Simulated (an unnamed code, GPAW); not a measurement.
# Angle-resolved view of the (111) face of Si2Ni (9-atom slab)

Aim: the bands that angle-resolved photoemission would see on the (111) face of Si2Ni (9-atom slab), and the vacuum level.

Method: DFT, PBE, plane-wave PAW, default files, scalar-relativistic, in the unnamed code and GPAW 26.7.0.

## (1) Starting point

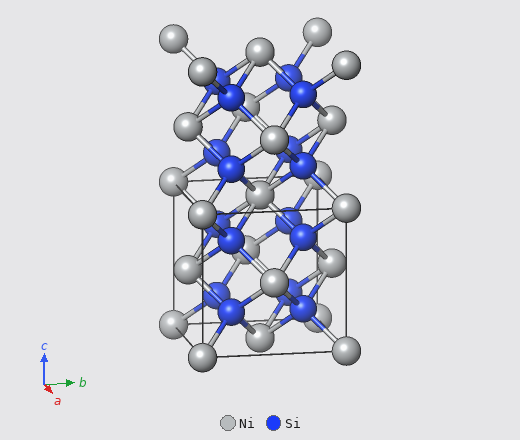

The starting structure, seen slightly off an axis (nickel light grey, silicon blue). 1×1×2 cells are drawn. This picture shows the conventional cell, with its axes. Some periodic images of atoms are drawn too.

## (2) The crystal that the slab is cut from

The crystal itself, as given and without relaxation, is the reference for what the surface changes.

Input file input.yaml:

```yaml
crystal:
  lattice:
    - [0.0, 2.703, 2.703]
    - [2.703, 0.0, 2.703]
    - [2.703, 2.703, 0.0]
  atoms:
    - { symbol: Ni, position: [0.0, 0.0, 0.0], spin: 1.0 }
    - { symbol: Si, position: [0.75, 0.75, 0.75] }
    - { symbol: Si, position: [0.25, 0.25, 0.25] }
magnetization:
  spin_polarized: true
kpoints:
  mp_grid: { grid: [8, 8, 8] }
scf:
  occupations: { method: fermi_dirac, width: 0.05 }
  n_extra_bands: 4
hamiltonian:
  xc: pbe
  pseudopotentials: { kind: paw }
output:
  forces: true
  stress: true
```

Started as:

```bash
$ dft run input.yaml --threads 4 --pin off --max-ram 14336MiB --backend cpu --events-out ev --progress --plain --runs-dir out
```

Numbers of over 12 decimals in the logs are rounded to 6 here.

What it wrote:

```text
Warning: the band count 17 (scf.n_extra_bands) hosts the net moment |M| = 1.0000 μB (N_el = 26) but caps the reachable moment at 2·n_bands − N_el = 8.0000 μB, below the 18 bands that the automatic rule leaves for it — a moment growing past the seed, or the majority channel's smearing tail, pins there with fewer empty majority states than that count leaves; raise or omit scf.n_extra_bands unless the cap is intended
scf.n_extra_bands = 4 over 13 filled bands (N_el = 26.0): the run solves 17 bands
Engine: dft, x86_64-unknown-linux-gnu
Pseudopotentials: kind: paw
Pseudopotential: Ni, paw, valence charge 18, recommended cutoff 420 eV (normal), Ni.paw
Pseudopotential: Si, paw, valence charge 4, recommended cutoff 420 eV (normal), Si.paw
Functional definition: PBE
  parameter kappa = 0.804
  parameter beta = 0.066725
  exchange = pbe_x(kappa = kappa, mu = beta*pi^2/3)
  correlation = pbe_c(beta = beta)
Crystal: 3 atoms, lattice volume = 39.497 Å³
Basis set: ecut = 420 eV, 749 PW (Γ), exchange–correlation on 54×54×54 points (8 copies of the dense FFT grid, shifted against one another)
Bands: 17, of which v1, the nominal top of the filled ones, is band 13 counted from 1 (12 counted from 0)
Symmetry: 48 space group operations
Space group: Fm-3m (ITA 225), of the structure as read, at distance tolerance 3.4e-5 Å
Magnetic group: BNS 225.116 (UNI 1618), of the structure as read, at distance tolerance 3.4e-5 Å
k-points: 29 of 512
Non-local potential: Ni, projectors of the file, l = 0: 3, l = 1: 2, l = 2: 3, l = 3: 1
Non-local potential: Si, projectors of the file, l = 0: 2, l = 1: 2, l = 2: 2
PAW form: soft (Blöchl's): semilocal exchange-correlation on the pseudo side does not see the compensation charge
PAW one-centre angular grid: Ni, 590 points (default); XC on 64 Gauss nodes
PAW one-centre angular grid: Si, 110 points (default); XC on 64 Gauss nodes
Initial density: superposition of atomic densities (chi_scale 0.1, normalization cell)
Starting moments: Σ|m| = 1 μB on 1 of 3 sites
Initial wavefunctions: pseudopotential atomic-orbital guess
Functional: x = pbe(κ = 0.804, μ = 0.219515), c = pbe(β = 0.066725)
SCF iter   1: F=—  HF=-7111.416519 eV  |F-HF|=—  |Δ(HF+E_count)|=         —  Δρ=9.46e-2 (↑9.46e-2 ↓4.97e-2)  dr2=1.28e0  dr2_m=1.60e0  M=0.045 μB ∫|m|=0.150 μB  β_m=0.30  ethr=3.10e-3  ⟨swp⟩=5.8  Hψ=4925  notcnv=0
Mixer restart at iter 1: flushing history
preconditioner: auto → Kerker (q_TF=auto, 2.545 Å⁻¹)  [metal: Δε(μ)=0.018 eV  Ē_g=8.117 eV  σ=0.050 eV  W_gap=0.09  n_scr=14 (ndim 8)  ℏωp=25.1 eV  f_vac=0.000  D(μ)=0.75/eV (n_scr^D=0)]
spin=Collinear: Kerker preconditioning applied to the charge; magnetization (m = ρ↑ − ρ↓) channel mixes plain (no charge-response kernel on spin).
SCF iter   2: F=—  HF=-7111.046935 eV  |F-HF|=—  |Δ(HF+E_count)|=   3.70e-1  Δρ=6.66e-2 (↑3.74e-2 ↓6.66e-2)  dr2=1.13e0  dr2_m=8.49e-1  M=0.038 μB ∫|m|=0.118 μB  β_m=0.48  ethr=3.10e-3  ⟨swp⟩=2.5  Hψ=1987  notcnv=0
SCF iter   3: F=—  HF=-7112.026332 eV  |F-HF|=—  |Δ(HF+E_count)|=   9.79e-1  Δρ=3.39e-2 (↑2.86e-2 ↓3.39e-2)  dr2=4.77e-1  dr2_m=2.88e-1  M=0.025 μB ∫|m|=0.078 μB  β_m=0.74  ethr=3.10e-3  ⟨swp⟩=2.6  Hψ=1597  notcnv=0
SCF iter   4: F=—  HF=-7112.457092 eV  |F-HF|=—  |Δ(HF+E_count)|=   4.31e-1  Δρ=1.93e-2 (↑1.42e-2 ↓1.93e-2)  dr2=4.24e-1  dr2_m=2.50e-3  M=0.002 μB ∫|m|=0.014 μB  β_m=0.73  ethr=1.84e-3  ⟨swp⟩=2.7  Hψ=2039  notcnv=0  defer=4
SCF iter   5: F=—  HF=-7112.382581 eV  |F-HF|=—  |Δ(HF+E_count)|=   7.45e-2  Δρ=7.78e-3 (↑7.02e-3 ↓7.78e-3)  dr2=4.96e-2  dr2_m=6.79e-5  M=-0.001 μB ∫|m|=0.002 μB  β_m=0.86  ethr=1.63e-3  ⟨swp⟩=2.7  Hψ=1615  notcnv=0  defer=4
SCF iter   6: F=—  HF=-7112.394519 eV  |F-HF|=—  |Δ(HF+E_count)|=   1.19e-2  Δρ=9.88e-4 (↑9.88e-4 ↓8.09e-4)  dr2=1.44e-3  dr2_m=1.16e-5  M=0.001 μB ∫|m|=0.003 μB  β_m=0.90  ethr=1.91e-4  ⟨swp⟩=2.4  Hψ=1931  notcnv=0  defer=4
SCF iter   7: F=—  HF=-7112.395339 eV  |F-HF|=—  |Δ(HF+E_count)|=   8.19e-4  Δρ=4.55e-4 (↑4.55e-4 ↓3.84e-4)  dr2=3.39e-4  dr2_m=1.53e-6  M=0.000 μB ∫|m|=0.001 μB  β_m=0.95  ethr=5.55e-6  ⟨swp⟩=2.4  Hψ=1525  notcnv=0  defer=4
SCF iter   8: F=—  HF=-7112.395495 eV  |F-HF|=—  |Δ(HF+E_count)|=   1.57e-4  Δρ=2.16e-4 (↑2.12e-4 ↓2.16e-4)  dr2=6.01e-5  dr2_m=3.10e-9  M=-0.000 μB ∫|m|=0.000 μB  β_m=0.98  ethr=1.30e-6  ⟨swp⟩=2.0  Hψ=1508  notcnv=0  defer=4
SCF iter   9: F=—  HF=-7112.395505 eV  |F-HF|=—  |Δ(HF+E_count)|=   1.01e-5  Δρ=1.13e-4 (↑1.13e-4 ↓1.04e-4)  dr2=1.43e-5  dr2_m=7.97e-9  M=-0.000 μB ∫|m|=0.000 μB  β_m=0.99  ethr=2.31e-7  ⟨swp⟩=2.1  Hψ=1377  notcnv=0  defer=4
SCF iter  10: F=—  HF=-7112.395505 eV  |F-HF|=—  |Δ(HF+E_count)|=   3.78e-7  Δρ=4.73e-6 (↑1.75e-6 ↓4.73e-6)  dr2=1.43e-8  dr2_m=1.12e-9  M=-0.000 μB ∫|m|=0.000 μB  β_m=0.98  ethr=5.49e-8  ⟨swp⟩=2.3  Hψ=1356  notcnv=0  defer=4
SCF iter  11: F=—  HF=-7112.395505 eV  |F-HF|=—  |Δ(HF+E_count)|=   1.75e-8  Δρ=1.82e-6 (↑1.82e-6 ↓4.97e-7)  dr2=1.42e-9  dr2_m=1.72e-10  M=-0.000 μB ∫|m|=0.000 μB  β_m=0.99  ethr=5.50e-11  ⟨swp⟩=2.3  Hψ=1645  notcnv=0  defer=4
SCF iter  12: F=-7112.395505 eV  HF=-7112.395505 eV  |F-HF|=5.03e-10  |Δ(HF+E_count)|=  5.01e-10  Δρ=7.88e-7 (↑7.88e-7 ↓6.05e-7)  dr2=5.66e-10  dr2_m=3.32e-12  M=-0.000 μB ∫|m|=0.000 μB  ethr=5.46e-12  ⟨swp⟩=1.5  Hψ=2711  notcnv=0
SCF 1 converged in 12 iterations: F = -7112.395505 eV  dr2 = 5.66e-10
  greatest PAW one-centre occupation: 1.000 electrons in one spin orbital (limit 2), on the Ni atom at site 0 (counted from 0), in its partial waves of l = 1
WARN: the starting moments were not kept: the SCF closed with an absolute magnetisation of 1.8e-6 μB, where they sum to 1 μB in size (1 site). That is at most 0.1 of that sum. Measured as dr2_m measures the in/out step, that magnetisation stands 3.3e-12 eV from none, at or under the dr2_threshold of 1.0e-7 eV: it is no larger than a step whose dr2_m would equal this threshold. The system may hold no moment; this SCF  [...]
SCF converged after 12 iterations
Magnetization: -0.0000 μB (13.0000 up, 13.0000 down)
Absolute magnetization: 0.0000 μB (∫|ρ↑−ρ↓|, with the PAW one-centre terms)
Spin contamination: 0.0000 ħ² per cell (⟨S²⟩ above its minimum at these occupations)
Per-site moments (μB) at R_I (Å): [(-8.297970184151951e-7, 0.965607), (-7.683854657415683e-8, 0.965607), (-7.683854655296907e-8, 0.965607)]
Free energy (F): -7112.395505 eV
Harris-Foulkes:  -7112.395505 eV  (|F-HF|=5.03e-10)
Internal energy: -7112.385078 eV  (E = F + TS)
E sigma→0 (E₀):  -7112.390292 eV
Entropy (-TS):   -0.010427 eV (-3.476 meV/atom)
Fermi energy:    13.198106 eV
--- Per-component energies (eV) ---
  E_band       = -344.495432
  E_kinetic    = 370.642024
  E_local      = -4905.087928  (includes V_loc(G=0)·N_el)
  E_nonlocal   = 679.092621
  E_hartree    = 2121.291789
  E_xc         = -199.441688
  E_vxc        = -208.720358  (∫ρ·V_xc dr)
  E_paw        = -2651.033539  (= ΣΔE_a)
  E_vpaw       = -523.003669  (= ΣTr[D̂ρ^β])
  E_aug_tail   = 0.000497  (compensation charges beyond the density's cutoff)
  E_ewald      = -2527.848854
  E_smearing   = -0.010427  (= −TS)
  E_closure    = -0.000000  (closes the sum)
  Σ components = -7112.395505   (vs F -7112.395505, Δ=0.00e0)
--- Forces (eV/Å), atoms counted from 1 ---
  atom   1  Ni    -0.00000000     0.00000000    -0.00000000
  atom   2  Si    -0.00000000     0.00000000     0.00000000
  atom   3  Si    -0.00000000     0.00000000     0.00000000
  max |Σ_I F_I| component: 5.55e-17 eV/Å
--- Stress (GPa, compression-positive) ---
        3.084455      -0.000000       0.000000
       -0.000000       3.084455       0.000000
        0.000000      -0.000000       3.084455
  P = ⅓ Tr σ = 3.0845 GPa (30.845 kbar)
```

Wall time 0.98 s (4 threads of Intel Xeon 6975P-C (Granite Rapids), shared host); peak memory 0.36 GiB; 2.5 s of CPU time.

Reading the cycles: dr2 is the Hartree energy of the density residual (eV), the measure of convergence; HF is the Harris–Foulkes estimate of the energy, which meets the free energy F at convergence.

This step gave:

| Item | Value |
| --- | --- |
| free energy | -7112.3955 eV |
| energy at zero smearing | -7112.3903 eV |
| smearing term TS | 0.01043 eV |
| Fermi energy | 13.20 eV |
| symmetry operations | 48 |
| pressure | 3.084 GPa |

At this lattice the functional leaves a pressure of 3.1 GPa, which widens the bands against the functional's own equilibrium. The starting moments died away, so the state found is non-magnetic.

## (3) Relaxing the atoms

System of this step: Si2Ni. The cell holds 9 atoms: 6 Si and 3 Ni. Cell: a = 3.823 Å, b = 3.823 Å, c = 20.803 Å, α = 90.0°, β = 90.0°, γ = 60.0°. It derives from Si2Ni. How the cell was made: stoichiometric; both faces alike. Regions: L1, 1 atom (1 Si); L2, 1 atom (1 Ni); L3, 1 atom (1 Si); mid, 3 atoms (2 Si and 1 Ni); rest, 3 atoms (2 Si and 1 Ni). Vacuum lies along c.

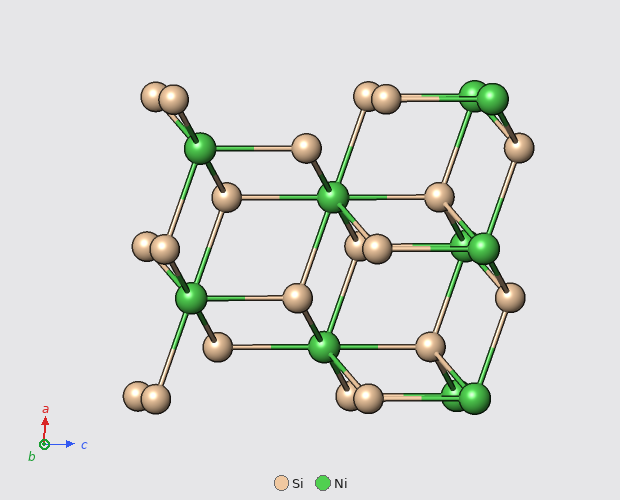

The cell of this step (silicon light orange, nickel green). Bonds to atoms that aren't drawn are left out. 2×1×1 cells are drawn. Some periodic images of atoms are drawn too.

The cut or typed positions aren't at rest, and spectra shift with geometry, so the relaxation comes first. 3 atoms are held to stand for the bulk.

Input file input.yaml:

```yaml
crystal:
  lattice:
    - [3.8226192591, 0.0, 0.0]
    - [1.9113096295, 3.3104853874, 0.0]
    - [0.0, 0.0, 20.8028888881]
  atoms:
    - { symbol: Si, position: [0.666666667, 0.666666667, 0.687543397] }
    - { symbol: Ni, position: [0.0, 1.0, 0.650034717], spin: 1.0 }
    - { symbol: Si, position: [0.333333333, 0.333333333, 0.612526038] }
    - { symbol: Si, position: [0.0, 0.0, 0.537508679] }
    - { symbol: Ni, position: [0.333333333, 0.333333333, 0.5], spin: 1.0 }
    - { symbol: Si, position: [0.666666667, 0.666666667, 0.462491321] }
    - { symbol: Si, position: [0.333333333, 0.333333333, 0.387473962] }
    - { symbol: Ni, position: [0.666666667, 0.666666667, 0.349965283], spin: 1.0 }
    - { symbol: Si, position: [0.0, 1.0, 0.312456603] }
magnetization:
  spin_polarized: true
kpoints:
  mp_grid: { grid: [12, 12, 1] }
scf:
  occupations: { method: fermi_dirac, width: 0.05 }
  n_extra_bands: 9
hamiltonian:
  xc: pbe
  pseudopotentials: { kind: paw }
output:
  forces: true
  write_potential: true
  volumetric_format: []
relax:
  f_tol: 0.03
  max_steps: 45
  constraints: [{ sites: [3, 4, 5] }]
```

What it wrote:

```text
[...]
Crystal: 9 atoms, lattice volume = 263.255 Å³
Basis set: ecut = 420 eV, 5169 PW (Γ), exchange–correlation on 54×54×288 points (8 copies of the dense FFT grid, shifted against one another)
Bands: 48, of which v1, the nominal top of the filled ones, is band 39 counted from 1 (38 counted from 0)
Symmetry: 12 space group operations
[...]
k-points: 19 of 144
[...]
Starting moments: Σ|m| = 3 μB on 3 of 9 sites
[...]
SCF iter   1: F=—  HF=-21330.610980 eV  |F-HF|=—  |Δ(HF+E_count)|=         —  Δρ=3.83e-2 (↑3.83e-2 ↓2.50e-2)  dr2=5.65e0  dr2_m=1.64e0  M=0.559 μB ∫|m|=1.903 μB  β_m=0.30  ethr=3.10e-3  ⟨swp⟩=11.7  Hψ=9964  notcnv=0
[...]
spin=Collinear: LDOS preconditioning applied to the charge; magnetization (m = ρ↑ − ρ↓) channel mixes plain (no charge-response kernel on spin).
SCF iter   2: F=—  HF=-21331.601269 eV  |F-HF|=—  |Δ(HF+E_count)|=   9.90e-1  Δρ=2.44e-2 (↑2.44e-2 ↓2.34e-2)  dr2=1.84e0  dr2_m=1.12e0  M=0.571 μB ∫|m|=1.575 μB  β_m=0.62  ethr=3.10e-3  ⟨swp⟩=2.4  Hψ=2508  notcnv=0  defer=66
[...]
SCF iter  14: F=-21335.568721 eV  HF=-21335.568721 eV  |F-HF|=7.34e-9  |Δ(HF+E_count)|=   2.50e-8  Δρ=1.09e-6 (↑1.09e-6 ↓9.05e-7)  dr2=1.04e-8  dr2_m=6.03e-10  M=0.000 μB ∫|m|=0.000 μB  ethr=3.86e-11  ⟨swp⟩=8.0  Hψ=13758  notcnv=0
[...]
SCF 1 converged in 14 iterations: F = -21335.568721 eV  dr2 = 1.04e-8
[...]
relax step   1: F+E_penalty+E_count = -21335.56872140 eV  Δ(F+E_penalty+E_count) = +0.000e0 eV  max|allowed force component| = 6.458e-1 eV/Å  Δτ_max = 0.0000 Å  (14 SCF iters, dr2 threshold 2.25e-5 eV, accepted)
[...]
Starting moments: Σ|m| = 3 μB on 3 of 9 sites; this step starts from the density that it was given
[...]
iter 1 solved again at ethr=2.55e-5 eV; its pass at ethr=3.10e-3 eV (dr2=1.99e-2 eV) is discarded
[...]
SCF iter   6: F=-21335.632814 eV  HF=-21335.632816 eV  |F-HF|=1.46e-6  |Δ(HF+E_count)|=   5.50e-6  Δρ=1.13e-5 (↑1.13e-5 ↓1.12e-5)  dr2=2.06e-6  dr2_m=8.79e-9  M=-0.000 μB ∫|m|=0.000 μB  ethr=1.61e-8  ⟨swp⟩=10.8  Hψ=15986  notcnv=0
the starting moments were not kept: the SCF closed with an absolute magnetisation of 9.8e-5 μB, where they sum to 3 μB in size (3 sites). That is at most 0.1 of that sum. Measured as dr2_m measures the in/out step, that magnetisation stands 1.3e-9 eV from none, at or under the dr2_threshold of 2.6e-5 eV: it is no larger than a step whose dr2_m would equal this threshold.
SCF 2 converged in 6 iterations: F = -21335.632814 eV  dr2 = 2.06e-6
relax step   2: F+E_penalty+E_count = -21335.63281410 eV  Δ(F+E_penalty+E_count) = -6.409e-2 eV  max|allowed force component| = 2.779e-1 eV/Å  Δτ_max = 0.0667 Å  (6 SCF iters, dr2 threshold 2.61e-5 eV, accepted)
SCF iter   1: F=—  HF=-21335.641197 eV  |F-HF|=—  |Δ(HF+E_count)|=         —  Δρ=5.76e-4 (↑5.76e-4 ↓5.76e-4)  dr2=2.37e-3  dr2_m=2.76e-5  M=-0.000 μB ∫|m|=0.000 μB  β_m=0.65  ethr=3.09e-5  ⟨swp⟩=3.8  Hψ=4474  notcnv=0  defer=72
[...]
SCF iter   5: F=-21335.640928 eV  HF=-21335.640928 eV  |F-HF|=5.96e-8  |Δ(HF+E_count)|=   1.25e-5  Δρ=1.33e-5 (↑1.31e-5 ↓1.33e-5)  dr2=2.75e-6  dr2_m=4.45e-10  M=-0.000 μB ∫|m|=0.000 μB  ethr=6.19e-9  ⟨swp⟩=10.8  Hψ=16905  notcnv=0
[...]
SCF 3 converged in 5 iterations: F = -21335.640928 eV  dr2 = 2.75e-6
relax step   3: F+E_penalty+E_count = -21335.64092816 eV  Δ(F+E_penalty+E_count) = -8.114e-3 eV  max|allowed force component| = 3.728e-2 eV/Å  Δτ_max = 0.0186 Å  (5 SCF iters, dr2 threshold 4.83e-6 eV, accepted)
SCF iter   1: F=—  HF=-21335.641098 eV  |F-HF|=—  |Δ(HF+E_count)|=         —  Δρ=1.67e-4 (↑1.51e-4 ↓1.67e-4)  dr2=1.55e-4  dr2_m=3.01e-5  M=0.000 μB ∫|m|=0.000 μB  β_m=0.65  ethr=3.18e-6  ⟨swp⟩=2.7  Hψ=3885  notcnv=0  defer=71
[...]
SCF iter   7: F=-21335.641185 eV  HF=-21335.641185 eV  |F-HF|=3.69e-9  |Δ(HF+E_count)|=   5.39e-9  Δρ=1.11e-6 (↑1.11e-6 ↓1.09e-6)  dr2=7.87e-9  dr2_m=9.53e-12  M=0.000 μB ∫|m|=0.000 μB  ethr=9.87e-11  ⟨swp⟩=8.1  Hψ=13154  notcnv=0
[...]
SCF 4 converged in 7 iterations: F = -21335.641185 eV  dr2 = 7.87e-9
relax step   4: F+E_penalty+E_count = -21335.64118501 eV  Δ(F+E_penalty+E_count) = -2.568e-4 eV  max|allowed force component| = 9.057e-3 eV/Å  Δτ_max = 0.0061 Å  (7 SCF iters, accepted)
NSCF: frozen V_eff on 19 k-points
the band table was solved once a step of the walk had ended and its energy, with any forces and stress, was formed, with the checks that follow a solve (10583 applications of the Hamiltonian). They found nothing against the state; the energy, forces and stress were not computed again (output.eigenvalues in the input reference)
WARN: The output density's exchange-correlation potential varies sharply where the density is thin. Do not read a vacuum level from v_tot or v_xc, or from such a field of the output density. On a cell that repeats whose density bears no net charge and no dipole along the vacuum's axis use v_es (v_loc + v_h of the components); under efield.dipole_correction with no amplitude use v_es + v_field, which holds any externa [...]
SCF converged after 7 iterations
Magnetization: 0.0000 μB (39.0000 up, 39.0000 down)
Absolute magnetization: 0.0000 μB (∫|ρ↑−ρ↓|, with the PAW one-centre terms)
[...]
Per-site moments (μB) at R_I (Å): [(-6.337319344710526e-8, 0.957272), (2.5821176726268216e-7, 0.957272), (4.1210164271598314e-9, 0.958302), (2.5348780061199795e-8, 0.959480), (5.305654499963619e-7, 0.965607), (2.5348780569469704e-8, 0.959480), (4.12101575396141e-9, 0.958302), (2.5821176758651794e-7, 0.957272), (-6.337319317040234e-8, 0.957272)]
Free energy (F): -21335.641185 eV
[...]
Internal energy: -21335.611361 eV  (E = F + TS)
E sigma→0 (E₀):  -21335.626273 eV
Entropy (-TS):   -0.029824 eV (-3.314 meV/atom)
Fermi energy:    3.461941 eV
[...]
--- Forces (eV/Å), atoms counted from 1 ---
  atom   1  Si     0.00000000     0.00000000    -0.00482487
  atom   2  Ni     0.00000000     0.00000000    -0.00905713
  atom   3  Si     0.00000000     0.00000000     0.00379014
  atom   4  Si     0.00000000     0.00000000     0.14371825
  atom   5  Ni     0.00000000    -0.00000000     0.00000000
  atom   6  Si    -0.00000000     0.00000000    -0.14371825
  atom   7  Si    -0.00000000    -0.00000000    -0.00379014
  atom   8  Ni    -0.00000000     0.00000000     0.00905713
  atom   9  Si    -0.00000000    -0.00000000     0.00482487
  max |Σ_I F_I| component: 5.55e-17 eV/Å
--- Band table (eV; the first three rows and the last of 38) ---
  k-point 0 ↑: bands = [... 35 lower, 3.9401, 3.9401, 4.2353, 4.6551, 5.0966, 5.1689, 5.1689, 5.3955, ... 5 higher]
  k-point 1 ↑: bands = [... 35 lower, 3.0874, 3.6161, 4.2888, 4.3444, 4.6744, 4.8666, 4.9852, 5.1935, ... 5 higher]
  k-point 2 ↑: bands = [... 35 lower, 2.2892, 2.9641, 2.9709, 3.8949, 4.0059, 4.4605, 4.7305, 5.5760, ... 5 higher]
  k-point 18 ↓: bands = [... 35 lower, 0.7522, 1.4736, 2.3281, 2.3281, 3.1276, 3.1276, 4.9811, 5.7237, ... 5 higher]
--- Relaxed structure (4 steps of the walk, 4 accepted, 0 SCFs on fresh bases) ---
  F+E_penalty+E_count = -21335.64118501 eV   max|allowed force component| = 9.057e-3 eV/Å
  atoms:
    - { symbol: Si, position: [0.666667, 0.666667, 0.683806] }
    - { symbol: Ni, position: [0.0, 1.000000, 0.649321] }
    - { symbol: Si, position: [0.333333, 0.333333, 0.614449] }
    - { symbol: Si, position: [0.0, 0.0, 0.537509] }
    - { symbol: Ni, position: [0.333333, 0.333333, 0.5] }
    - { symbol: Si, position: [0.666667, 0.666667, 0.462491321] }
    - { symbol: Si, position: [0.333333, 0.333333, 0.385551] }
    - { symbol: Ni, position: [0.666667, 0.666667, 0.350679] }
    - { symbol: Si, position: [0.0, 1.000000, 0.316194] }
```

The job ended after 26 s (4 threads; peak memory 0.92 GiB).

The steps of the relaxation:

```csv
step,energy less that of the first step (eV),largest force component (eV/Å)
1,0.0000,0.6458
2,-0.0641,0.2779
3,-0.0722,0.0373
4,-0.0725,0.0091
```

Forces are held to the 12 operations that the run works with; a distortion that breaks them can't arise in this run.

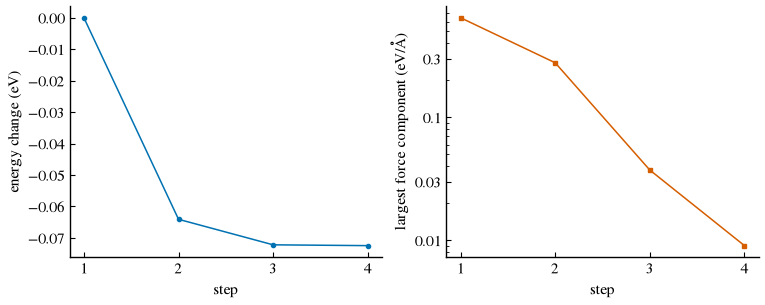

Energy and largest force along the relaxation.

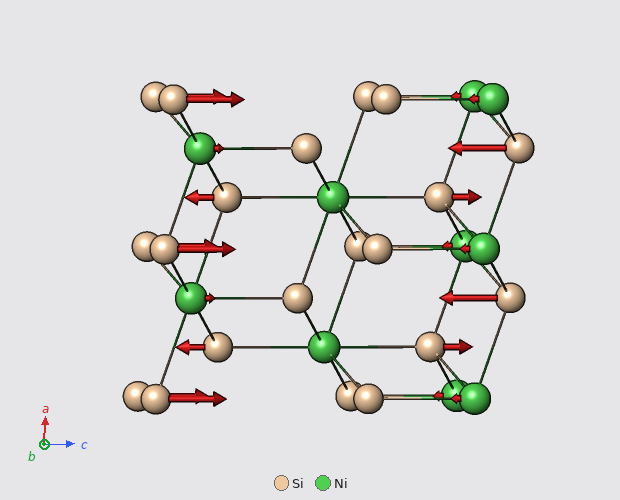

Displacements in the relaxation, exaggerated; the longest in the cell stands for 0.08 Å. Bonds to atoms that aren't drawn are left out. 2×1×1 cells are drawn. Some periodic images of atoms are drawn too.

The atoms that moved most (Å):

```csv
atom,dx,dy,dz,length
Si1,0.000,0.000,-0.078,0.078
Si9,0.000,0.000,0.078,0.078
Si7,0.000,0.000,-0.040,0.040
Si3,0.000,0.000,0.040,0.040
Ni2,0.000,0.000,-0.015,0.015
Ni8,0.000,0.000,0.015,0.015
```

Numbers from this step:

```yaml
free_energy: -21335.6412 eV
energy_at_zero_smearing: -21335.6263 eV
smearing_term_ts: 0.02982 eV
fermi_energy: 3.462 eV
symmetry_operations: 12
work_function_upper_face: 4.466 eV
work_function_lower_face: 4.466 eV
```

The relaxation ends 8.1 meV an atom lower, with a largest force component of 0.0091 eV/Å on the free atoms. No moment survives the cycle: this start ends non-magnetic.

[end of part 1 of 3]

[Logs are printed without paths, hosts, clocks, repeated set-up lines and the standing remarks that a program may print on its own settings, such as how far it seeks lower states.]

[Hosts, paths, dates, database ids (printed as entryN), source tags and the programs' standing remarks are cut or masked in the printed files.]

[Maps of the electrostatic potential energy from the unnamed code leave out the sawtooth potential of an applied field or a dipole correction, so their vacuum need not be flat; work functions include it.]
